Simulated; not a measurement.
# Charge states of H_i in BP

An H interstitial, placed behind a P atom, on its antibonding side (H_i) in BP (F4̄3m), in a supercell of 54 atoms. The total energies were computed with r²SCAN. Formation energies are given with chemical potentials of the pure elements. Each straight piece belongs to one charge state, whose charge is the slope; dots mark the transition levels.

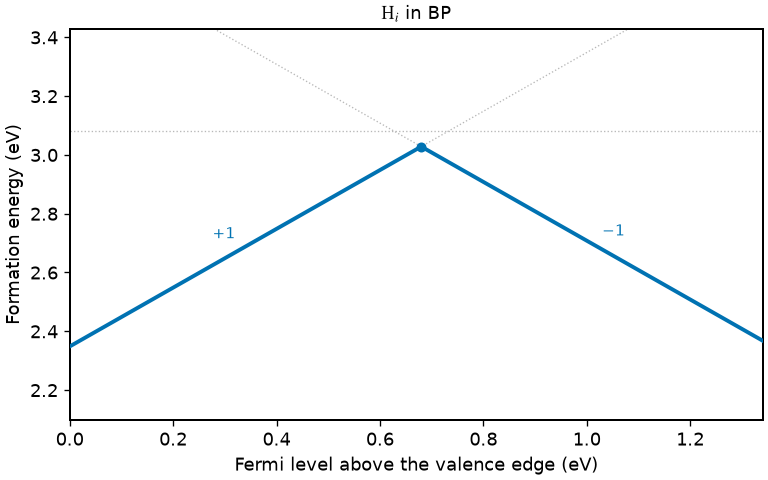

## Read from the plot

1. Which charge state is the lowest with the Fermi level 0.5 eV above the valence edge, and what does the defect cost there?
2. Where is the level ε(+1/−1)?

## Answers

1. +1, at 2.85 eV.
2. 0.68 eV above the valence edge, which is 0.66 eV below the conduction edge.

Charge states from +1 to −1 were run. Only this site was run; in some charge states another one may be lower. Charged states carry corrections for the periodic images and the potential's zero, of up to 0.29 eV. The gap is 1.34 eV in r²SCAN, as a rule still less than the measured one. H is taken from the pure element. If one of its compounds is more stable under these conditions, the defect costs more, by the same amount in every charge state.

Wall times in the study that this comes from, which may hold more runs than are used here, all on 4 threads of AMD EPYC 9R45 (Zen 5), shared host:

| run | level | formula | atoms | charge | k-mesh | cutoff | runs | wall time |
| --- | --- | --- | --- | --- | --- | --- | --- | --- |
| SCF | r2SCAN | BP | 2 | 0 | 11×11×11 | 500 eV | 1 | 1.2 s |
| SCF | r2SCAN | BP | 54 | 0 | 1×1×1 | 500 eV | 1 | 2 s |
| relaxation of atoms | r2SCAN | B27P27H | 55 | -1 | 2×2×2 | 500 eV | 1 | 41 s |
| relaxation of atoms | r2SCAN, spin-polarised | B27P27H | 55 | 0 | 2×2×2 | 500 eV | 1 | 2.4 min |
| relaxation of atoms | r2SCAN | B27P27H | 55 | +1 | 2×2×2 | 500 eV | 1 | 77 s |
| relaxation of atoms | r2SCAN | BP | 2 | 0 | 6×6×6 | 500 eV | 1 | 0.54 s |
| SCF, from a saved state | r2SCAN | B27P27H | 55 | -1 | 2×2×2 | 500 eV | 1 | 11 s |
| SCF, from a saved state | r2SCAN, spin-polarised | B27P27H | 55 | 0 | 2×2×2 | 500 eV | 2 | 26 to 31 s each |
| SCF and fields at the nuclei, from a saved state | r2SCAN, spin-polarised | B27P27H | 55 | 0 | 2×2×2 | 500 eV | 1 | 19 s |
| SCF, from a saved state | r2SCAN | B27P27H | 55 | +1 | 2×2×2 | 500 eV | 1 | 7.6 s |
| SCF and bands | r2SCAN | BP | 2 | 0 | 6×6×6 | 500 eV | 1 | 0.83 s |
| place-levels (post-processing) | r2SCAN | B27P27H | 55 | 0 | – | – | 1 | 0.21 s |

Each time is that of one step. Some steps read the files of earlier runs, which need not all be listed here.
